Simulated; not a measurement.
# Optical absorption of SrTiO₃ by PBE, r²SCAN and PBEsol

Tausonite (SrTiO₃) in the cubic space group Pm3̄m; a = 3.905 Å. The same cell was run with PBE, r²SCAN and PBEsol on 8 × 8 × 8 k-points with the bands interpolated in between, for independent particles. The plot shows ε₂.

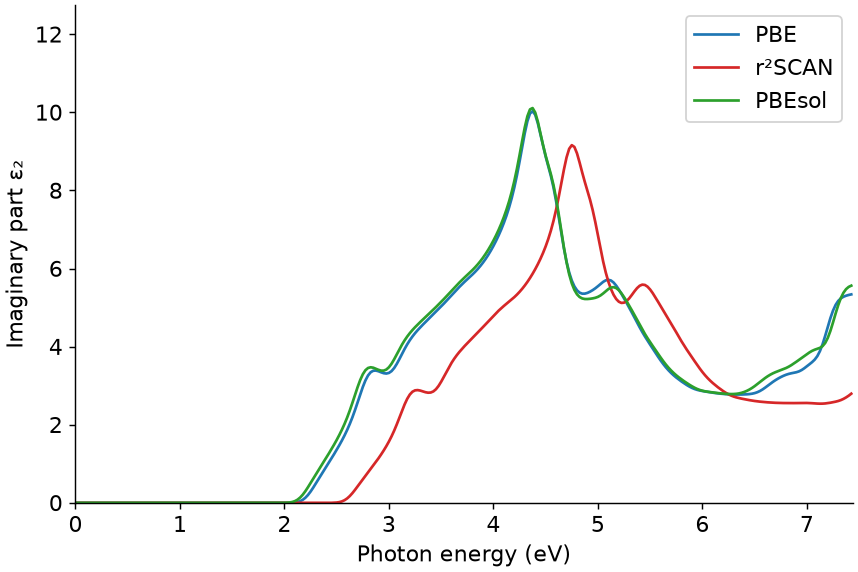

| functional | smallest vertical gap (eV) | ε∞ |
| --- | --- | --- |
| PBE | 2.23 | 6.35 |
| r²SCAN | 2.63 | 5.61 |
| PBEsol | 2.18 | 6.47 |

r²SCAN opens the widest vertical gap, 2.63 eV, 0.45 eV more than PBEsol, and has the lowest ε∞. Moved up by 0.40 eV, the curve of PBEsol stays within 11 % of the tallest peak from that of r²SCAN. Excitons are missing, so measured absorption is stronger near its onset. Local fields are left out. With PBE the smallest gap of all, 1.89 eV, is indirect; the weak absorption that sets in there needs phonons and is missing here. All of these functionals as a rule give too small a gap.

Unless a measurement is named, the values are calculated.

Wall times of the underlying runs (SCF, optical response and bands, SrTiO3, 5 atoms, k-mesh 6×6×6, dense mesh 8×8×8), all on 4 threads of AMD EPYC 9B45 (Zen 5), shared host:

| level | cutoff | wall time |
| --- | --- | --- |
| PBEsol | 420 eV | 6.8 s |
| r2SCAN | 500 eV | 9.3 s |
| PBE | 420 eV | 6.7 s |
